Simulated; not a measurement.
# Dielectric response of GaP (110) films, part 5 of 5

How well do thin zincblende GaP (110) films screen a perpendicular field?

Plane-wave DFT, PBE, built-in PAW (the session's first sound run).

So far. Step 23 (Response with the atoms relaxed, 24 atoms, units 12): The induced dipole is that of a conductor 22.40 Å thick. Step 26 (The bulk crystal): The gap is 1.59 eV.

## 27. Band edges against the vacuum, levels PBE

This step: plane-wave DFT, PBE, built-in PAW; band edges against the vacuum, bulk levels by PBE.

System of this step: GaP (110), 12 units. The cell holds 24 atoms: 12 Ga and 12 P. Its edges and angles: a = 3.854 Å, b = 5.450 Å, c = 39.196 Å, α = 90.0°, β = 90.0°, γ = 90.0°. It derives from GaP (zincblende GaP). Vacuum lies along c.

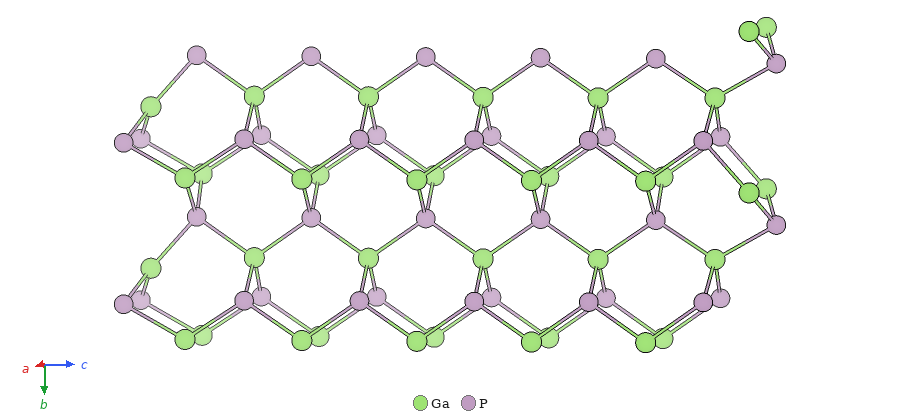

The cell of this step (gallium green, phosphorus pink). 1×2×1 cells are drawn. Some periodic images of atoms are drawn too.

The averaged potential in the middle of the thickest slab ties the bulk's levels to the vacuum level.

File align.yaml:

```yaml
surface:
  bulk: { run: bulk.run }
  slab: { run: end12.run, axis: 3 }
  face: plus
  period: 1.92687
```

Launch:

```sh
$ dft align-bands align.yaml -- --threads 4 --pin off
```

Numbers of over 12 decimals in the logs are rounded to 6 here.

What it wrote:

```text
plus face
ionisation energy 5.110 eV
electron affinity 3.518 eV
  bulk: levels by pbe on the potential of pbe; from 18.63 to 20.56 Å its average varies by 0.1050 eV and climbs by +0.0000; the bulk's density to 1.60 % (its layers are strained against the bulk's: take a thicker slab or side, or run the bulk at their strain)
  vacuum: slopes by 0.0000 eV/Å; line-up 8.7487 eV
  the slab's own level stands -0.110 eV from the bulk's
  of the slab's run: its band edges are its mesh's, and a band can turn off it. A run with kpoints.band_path: { path: [VBM, CBM], npoints: 1 } finds the zone's; the potential's macroscopic average varies by 0.1050 eV from 18.634 to 20.561 Å, more than 0.03 eV: the crystal is too thin there to have an interior, or the window reaches out of it, or the period is not the layers'
```

The job ended after 0.06 s (4 threads of Arm Neoverse V2, shared host).

Numbers from this step:

* ionisation energy: 5.110 eV
* electron affinity: 3.518 eV
* slab level shift: -0.1102 eV

Check by hand: ionisation energy less affinity, 5.11 − (3.52) = 1.59 eV, is the bulk gap at this level.

The program warns that the averaged potential varies by 0.10 eV in the slab's middle, which these edges carry as an error.

## 28. The bulk with HSE06, k-mesh 6×6×6

This step: plane-wave DFT, HSE06, built-in PAW.

System of this step: zincblende GaP. The structure is cubic, space group F-43m (No. 216). Conventional cell: a = 5.450 Å, b = 5.450 Å, c = 5.450 Å, α = 90.00°, β = 90.00°, γ = 90.00°. Ga has 4 P at 2.36 Å nearest. Nearest to P lie 4 Ga at 2.36 Å. Farther neighbours are not listed.

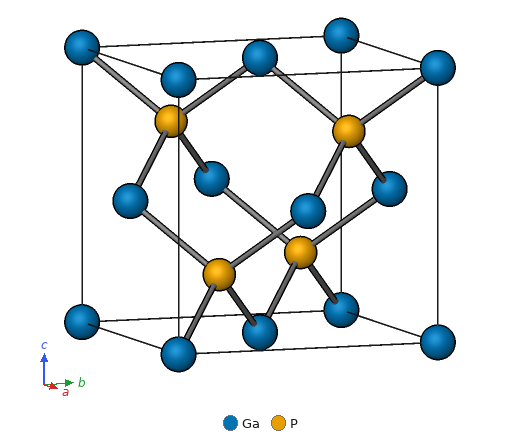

The cell of this step (gallium blue, phosphorus orange). Bonds to atoms that aren't drawn are left out. Some periodic images of atoms are drawn too.

A hybrid functional removes part of the gap error, and is affordable in the small bulk cell.

File input.yaml:

```yaml
crystal:
  lattice:
    - [0.0, 2.725, 2.725]
    - [2.725, 0.0, 2.725]
    - [2.725, 2.725, 0.0]
  atoms:
    - { symbol: Ga, position: [0.0, 0.0, 0.0] }
    - { symbol: P, position: [0.25, 0.25, 0.25] }
kpoints:
  mp_grid: { grid: [6, 6, 6] }
hamiltonian:
  xc: hse06
scf:
  occupations: { method: fixed }
  convergence: { dr2_threshold: 1.0e-08 }
output:
  eigenvalues: true
checkpoint:
  write: bulk-hse.run
  compress: false
  write_wavefunctions: false
```

Launch:

```sh
$ dft run input.yaml --threads 4 --pin off --max-ram 8192MiB --backend cpu --events-out ev --progress --plain --runs-dir out
```

What it wrote:

```text
[...]
davidson cushion auto → on  (no smearing: the cushion is to keep the highest requested band from converging to the state above it; pin scf.eigensolver.cushion to override)
Crystal: 2 atoms, lattice volume = 40.470 Å³
Basis set: ecut = 420 eV, 749 PW (Γ)
Bands: 13, of which v1, the nominal top of the filled ones, is band 9 counted from 1 (8 counted from 0)
Symmetry: 24 space group operations
[...]
k-points: 16 of 216 (time reversal used)
[...]
SCF iter   1: F=—  HF=-4539.532368 eV  |F-HF|=—  |Δ(HF+E_count)|=         —  Δρ=1.34e-3  dr2=1.24e-3  ethr=1.77e-3  ⟨swp⟩=6.5  Hψ=943  notcnv=0
[...]
SCF iter   2: F=-4539.532390 eV  HF=-4539.532400 eV  |F-HF|=9.98e-6  |Δ(HF+E_count)|=   3.15e-5  Δρ=4.84e-4  dr2=1.13e-4  ethr=6.28e-7  ⟨swp⟩=2.2  Hψ=1235  notcnv=0
SCF 1 stopped early in 2 iterations: F = -4539.532390 eV  dr2 = 1.13e-4
[...]
Exchange kernel: α = 0.2500, screened, ω = 0.2079 Å⁻¹, Wigner–Seitz truncation, v(0) = 1046.4270 eV·Å³, q-mesh 6×6×6, nearest image of the exchange supercell L = 23.12 Å, pair-density grid 15×15×15, without the augmentation charges, whose exchange is taken in its separable form by FFT convolution over the k-point mesh (sized by the pseudopotential files, 24×24×24 at the most), smooth part of the exact exchange by density-matrix convolution
Frozen-core exchange: fock
SCF iter   1: F=—  HF=-4540.605888 eV  |F-HF|=—  |Δ(HF+E_count)|=         —  Δρ=1.28e-2  dr2=2.64e-2  ethr=6.27e-6  ⟨swp⟩=6.0  Hψ=1043  notcnv=0
[...]
SCF iter   7: F=-4540.599268 eV  HF=-4540.599268 eV  |F-HF|=1.84e-8  |Δ(HF+E_count)|=   5.68e-6  Δρ=1.83e-5  dr2=1.36e-7  ethr=2.19e-8  ⟨swp⟩=4.0  Hψ=698  notcnv=0
SCF 2 stopped early in 7 iterations: F = -4540.599268 eV  dr2 = 1.36e-7
[...]
hybrid outer 1: dexx = +7.935e-3 eV, tail = 2.23e-5 eV
[...]
Frozen-core exchange: fock
SCF iter   1: F=—  HF=-4540.599136 eV  |F-HF|=—  |Δ(HF+E_count)|=         —  Δρ=5.20e-5  dr2=1.63e-6  ethr=6.20e-7  ⟨swp⟩=3.0  Hψ=526  notcnv=0
[...]
SCF iter   4: F=-4540.599137 eV  HF=-4540.599137 eV  |F-HF|=2.51e-9  |Δ(HF+E_count)|=   1.26e-8  Δρ=1.19e-6  dr2=2.47e-9  ethr=1.32e-10  ⟨swp⟩=3.0  Hψ=678  notcnv=0
SCF 3 converged in 4 iterations: F = -4540.599137 eV  dr2 = 2.47e-9
hybrid outer 2: dexx = +5.752e-7 eV, tail = 2.75e-8 eV, Δε = 2.64e-3 eV (about 1.05e-4 eV left of the loop's levels)
hybrid SCF converged: 2 outer / 11 inner (+2 warm-up), last move |dexx| = 5.75e-7 eV, tail = 2.75e-8 eV
[...]
Free energy (F): -4540.599137 eV
Frozen-core exchange: fock
[...]
Internal energy: -4540.599137 eV  (E = F + TS)
E sigma→0 (E₀):  -4540.599137 eV
Fermi energy:    6.655988 eV
[...]
--- Band table (eV; the first three rows and the last of 16) ---
  k-point 0: bands = [... 5 lower, -7.1259, 6.6560, 6.6560, 6.6560, 9.4590, 11.4242, 11.4242, 11.4242]
  k-point 1: bands = [... 5 lower, -6.7445, 4.1444, 6.2623, 6.2623, 9.9893, 12.0114, 12.0114, 12.6393]
  k-point 2: bands = [... 5 lower, -5.7214, 1.0004, 5.6770, 5.6770, 9.4123, 12.3889, 12.3889, 15.3540]
  k-point 15: bands = [... 5 lower, -3.8499, -0.4969, 2.9791, 3.1277, 10.8814, 11.2008, 15.3304, 15.3418]
```

Wall time 4.7 s (4 threads); peak memory 1.2 GiB; 15 s of CPU time.

This step gave:

- gap on the k-mesh: 2.289 eV

The gap is 2.29 eV.

## 29. Band edges against the vacuum, levels HSE06

This step: plane-wave DFT, PBE, built-in PAW; band edges against the vacuum, bulk levels by HSE06.

System of this step: GaP (110), 12 units. The cell holds 24 atoms: 12 Ga and 12 P. Cell: a = 3.854 Å, b = 5.450 Å, c = 39.196 Å, α = 90.0°, β = 90.0°, γ = 90.0°. It derives from GaP (zincblende GaP). Vacuum lies along c.

The same line-up with the hybrid's levels.

File align.yaml:

```yaml
surface:
  bulk: { run: bulk.run, levels_from: { run: bulk-hse.run } }
  slab: { run: end12.run, axis: 3 }
  face: plus
  period: 1.92687
```

Launch:

```sh
$ dft align-bands align.yaml -- --threads 4 --pin off
```

What it wrote:

```text
plus face
ionisation energy 5.542 eV
electron affinity 3.253 eV
  bulk: levels by hse06 on the potential of pbe; from 18.63 to 20.56 Å its average varies by 0.1050 eV and climbs by +0.0000; the bulk's density to 1.60 % (its layers are strained against the bulk's: take a thicker slab or side, or run the bulk at their strain)
  vacuum: slopes by 0.0000 eV/Å; line-up 8.7487 eV
  of the bulk's run: of the levels' run: its band edges are its mesh's, and a band can turn off it. A run with kpoints.band_path: { path: [VBM, CBM], npoints: 1 } finds the zone's; its band edges are of a coarser mesh than the slab's or the interface's, whose density can shift them: a run under levels_from is taken as it is
[...]
```

Run time: 0.07 s. Hardware: 4 threads.

This step gave:

```
ionisation energy : 5.542 eV
electron affinity : 3.253 eV
```

Check by hand: ionisation energy less affinity, 5.54 − (3.25) = 2.29 eV, is the bulk gap at this level.

The program warns that the averaged potential varies by 0.10 eV in the slab's middle, which these edges carry as an error.

## 30. The same run with other settings: basis.xc_grid = 4 and crystal.symmetry = {"detect": false}

This step: plane-wave DFT, PBE, built-in PAW.

System of this step: GaP (110), 5 units. The cell holds 10 atoms: 5 Ga and 5 P. Cell: a = 3.854 Å, b = 5.450 Å, c = 25.707 Å, α = 90.0°, β = 90.0°, γ = 90.0°. It derives from GaP (zincblende GaP). Vacuum lies along c.

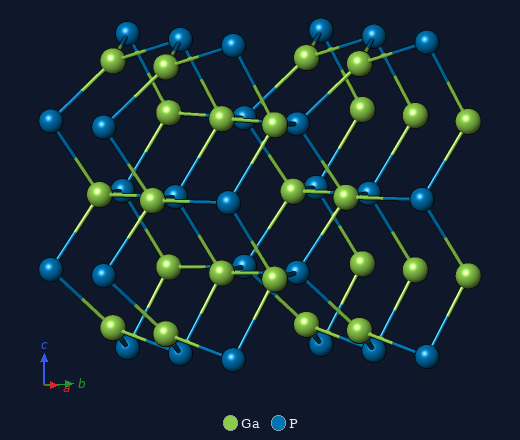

The cell of this step (gallium green, phosphorus blue). 2×2×1 cells are drawn. Some periodic images of atoms are drawn too.

A run with a changed input: it repeats the earlier run at 0.05 V/Å, 5 units with basis.xc_grid to 4 and crystal.symmetry to detect: false.

File input.yaml:

```yaml
crystal:
  lattice:
    - [3.85373196, 0.0, 0.0]
    - [0.0, 5.45, 0.0]
    - [0.0, 0.0, 25.7074639149]
  atoms:
    - { symbol: Ga, position: [0.5, 0.5501887195, 0.3635895272] }
    - { symbol: P, position: [0.0, 0.7619574092, 0.3393379448] }
    - { symbol: Ga, position: [0.0, -0.0247747276, 0.4210707259] }
    - { symbol: P, position: [0.5, 0.2289459089, 0.4240515638] }
    - { symbol: Ga, position: [0.5, 0.4808343757, 0.5000000005] }
    - { symbol: P, position: [0.0, 0.7365310939, 0.500000001] }
    - { symbol: Ga, position: [0.0, -0.0247747463, 0.5789292718] }
    - { symbol: P, position: [0.5, 0.2289458903, 0.5759484386] }
    - { symbol: Ga, position: [0.5, 0.5501886936, 0.6364104724] }
    - { symbol: P, position: [0.0, 0.7619573827, 0.660662054] }
  symmetry: { detect: false }
kpoints:
  mp_grid: { grid: [8, 6, 1] }
hamiltonian:
  xc: pbe
scf:
  occupations: { method: fixed }
  convergence: { dr2_threshold: 1.0e-10 }
efield:
  axis: 3
  dipole_correction: true
  ramp_position: 0.97
  ramp_width: 0.06
  amplitude: 0.05
output:
  write_potential: true
  write_density: true
  volumetric_format: npy
basis:
  xc_grid: 4
```

Launch:

```sh
$ dft run input.yaml --threads 4 --pin off --max-ram 8192MiB --backend cpu --events-out ev --progress --plain --runs-dir out
```

What it wrote:

```text
[...]
Crystal: 10 atoms, lattice volume = 539.930 Å³
Basis set: ecut = 420 eV, 10575 PW (Γ), exchange–correlation on 108×160×720 points (64 copies of the dense FFT grid, shifted against one another)
Bands: 55, of which v1, the nominal top of the filled ones, is band 45 counted from 1 (44 counted from 0)
Symmetry: 1 space group operations
k-points: 26 of 48 (time reversal used)
[...]
SCF iter   1: F=—  HF=-22697.554668 eV  |F-HF|=—  |Δ(HF+E_count)|=         —  Δρ=2.81e-2  dr2=6.17e0  ethr=3.10e-3  p=0.059 e·Å  D=1.98e-2 V/Å  ΔV_dip=-0.51 eV  dr2_dipole=2.09e-4  V_vac-E_F(+/−)=7.26/6.60 eV  ⟨swp⟩=5.8  Hψ=5537  notcnv=0  defer=191
[...]
SCF iter  14: F=-22695.784309 eV  HF=-22695.784309 eV  |F-HF|=2.55e-11  |Δ(HF+E_count)|=  7.97e-10  Δρ=1.23e-7  dr2=6.82e-11  ethr=1.00e-12  p=0.056 e·Å  D=1.86e-2 V/Å  ΔV_dip=-0.48 eV  dr2_dipole=8.28e-13  V_vac-E_F(+/−)=5.58/4.89 eV  ⟨swp⟩=15.6  Hψ=7219  notcnv=0
SCF 1 converged in 14 iterations: F = -22695.784309 eV  dr2 = 6.82e-11
[...]
SCF converged after 14 iterations
[...]
Free energy (F): -22695.784309 eV
[...]
Internal energy: -22695.784309 eV  (E = F + TS)
E sigma→0 (E₀):  -22695.784309 eV
Fermi energy:    -0.635653 eV
Dipole field:    D = 0.018648 V/Å  (p = 0.055643 e·Å, saw-weighted, corrected)
Work function:   not extracted (applied field tilts the vacuum); planar V_es + V_field profile in the machine report
[...]
--- Band table (eV; the first three rows and the last of 26) ---
  k-point 0: bands = [... 41 lower, -1.2164, -1.0967, -0.9806, -0.6357, 1.0547, 1.2029, 1.6037, 1.7602, ... 6 higher]
  k-point 1: bands = [... 41 lower, -1.3474, -1.0927, -1.0800, -0.8844, 1.0999, 1.5003, 1.6082, 1.8389, ... 6 higher]
  k-point 2: bands = [... 41 lower, -1.4396, -1.3975, -1.3850, -1.1345, 0.9671, 1.3317, 1.7482, 1.7808, ... 6 higher]
  k-point 25: bands = [... 41 lower, -2.4256, -2.0902, -1.4055, -1.3018, 0.6129, 1.7278, 1.9487, 2.5849, ... 6 higher]
```

Run time: 33 s. Hardware: 4 threads; peak memory 1.8 GiB; 2.2 min of CPU time.

Numbers from this step:

* gap on the k-mesh: 0.9715 eV
* dipole along the normal: 0.05564 e·Å

```
                     quantity  this run  earlier run  difference
dipole along the normal (e·Å)   0.05564      0.05564     -1.5e-7
       gap on the k-mesh (eV)    0.9715       0.9715     -3.0e-6
```

Nothing in the table moves by 0.01 in its unit (for the dipole 0.5 % and 5e-5 e·Å).

## 31. Varying the input: scf.n_extra_bands = 1

Another changed input: it repeats the earlier run at 0.05 V/Å, 5 units with scf.n_extra_bands to 1.

input.yaml, as its differences from that of step 30:

```diff
@@ -16,3 +16,2 @@
     - { symbol: P, position: [0.0, 0.7619573827, 0.660662054] }
-  symmetry: { detect: false }
 kpoints:
@@ -24,2 +23,3 @@
   convergence: { dr2_threshold: 1.0e-10 }
+  n_extra_bands: 1
 efield:
@@ -34,3 +34 @@
   volumetric_format: npy
-basis:
-  xc_grid: 4
```

What it wrote:

```text
[...]
Crystal: 10 atoms, lattice volume = 539.930 Å³
Basis set: ecut = 420 eV, 10575 PW (Γ)
Bands: 46, of which v1, the nominal top of the filled ones, is band 45 counted from 1 (44 counted from 0)
Symmetry: 2 space group operations
k-points: 20 of 48 (time reversal used)
[...]
SCF iter   1: F=—  HF=-22697.555783 eV  |F-HF|=—  |Δ(HF+E_count)|=         —  Δρ=2.81e-2  dr2=6.13e0  ethr=3.10e-3  p=0.059 e·Å  D=1.98e-2 V/Å  ΔV_dip=-0.51 eV  dr2_dipole=2.00e-4  V_vac-E_F(+/−)=7.26/6.60 eV  ⟨swp⟩=5.8  Hψ=3726  notcnv=0
[...]
SCF iter  14: F=-22695.784302 eV  HF=-22695.784302 eV  |F-HF|=1.24e-10  |Δ(HF+E_count)|=  5.09e-11  Δρ=1.20e-7  dr2=5.85e-11  ethr=1.00e-12  p=0.056 e·Å  D=1.86e-2 V/Å  ΔV_dip=-0.48 eV  dr2_dipole=1.08e-13  V_vac-E_F(+/−)=5.58/4.89 eV  ⟨swp⟩=3.6  Hψ=4012  notcnv=0
SCF 1 converged in 14 iterations: F = -22695.784302 eV  dr2 = 5.85e-11
[...]
SCF converged after 14 iterations
[...]
Free energy (F): -22695.784302 eV
[...]
Internal energy: -22695.784302 eV  (E = F + TS)
E sigma→0 (E₀):  -22695.784302 eV
Fermi energy:    -0.635644 eV
Dipole field:    D = 0.018648 V/Å  (p = 0.055641 e·Å, saw-weighted, corrected)
Work function:   not extracted (applied field tilts the vacuum); planar V_es + V_field profile in the machine report
[...]
--- Band table (eV; the first three rows and the last of 20) ---
  k-point 0: bands = [... 41 lower, -1.2164, -1.0967, -0.9806, -0.6356, 1.0547]
  k-point 1: bands = [... 41 lower, -1.3474, -1.0927, -1.0799, -0.8844, 1.0999]
  k-point 2: bands = [... 41 lower, -1.4396, -1.3975, -1.3850, -1.1345, 0.9671]
  k-point 19: bands = [... 41 lower, -2.4256, -2.0902, -1.4055, -1.3018, 0.6129]
```

Run time: 20 s. Hardware: 4 threads; peak memory 1.2 GiB.

```
                     quantity  this run  earlier run  difference
dipole along the normal (e·Å)   0.05564      0.05564     -1.3e-6
       gap on the k-mesh (eV)    0.9715       0.9715     -2.9e-7
```

Nothing in the table moves by 0.01 in its unit (for the dipole 0.5 % and 5e-5 e·Å).

## 32. Outcome

* electronic ε from the thickness series: 10.7
* static ε from the thickness series: 12.9
* local electronic ε, middle of 12 units: 10.7
* ionisation energy, levels by PBE: 5.11 eV
* electron affinity, levels by PBE: 3.52 eV
* ionisation energy, levels by HSE06: 5.54 eV
* electron affinity, levels by HSE06: 3.25 eV

What this shows: The films give an electronic ε of 10.7 and a static ε of 12.9. The slope of the series and the field inside the thickest film give 10.7 and 10.7, in agreement. Ions raise ε from 10.7 to 12.9. The static value rests on two thicknesses alone. HSE06 levels deepen the valence edge by 0.43 eV on the same PBE surface dipole. The alignment warns that the averaged potential still varies by 0.10 eV in the slab's middle, which the band edges carry as an error. The in-plane lattice constants are held at typed bulk values. Semilocal functionals tend to overestimate the electronic ε a little.

Calculation against experiment:

| quantity | measured | PBE, slope of the films |
| --- | --- | --- |
| static dielectric constant (static dielectric constant (paper prints symbol eps_inf but compares it with its static value)) | 11.147 | 12.88 (+15.6 %) |

Measured values from arxiv:2105.06662 (2021).

How well it matches: The static dielectric constant is off by +15.6 %: fair agreement. The grades are ours: good and fair within 10 and 25 % for the static dielectric constant. For static dielectric constant the calculation has a static lattice, without zero-point motion or thermal motion.

[Logs are printed without paths, hosts, clocks, repeated set-up lines and the standing remarks that a program may print on its own settings, such as how far it seeks lower states.]

[Hosts, paths, dates, database ids (printed as entryN), source tags and the programs' standing remarks are cut or masked in the printed files.]

[Maps of the electrostatic potential energy from the program leave out the sawtooth potential of an applied field or a dipole correction, so their vacuum need not be flat; planar profiles and work functions include it.]
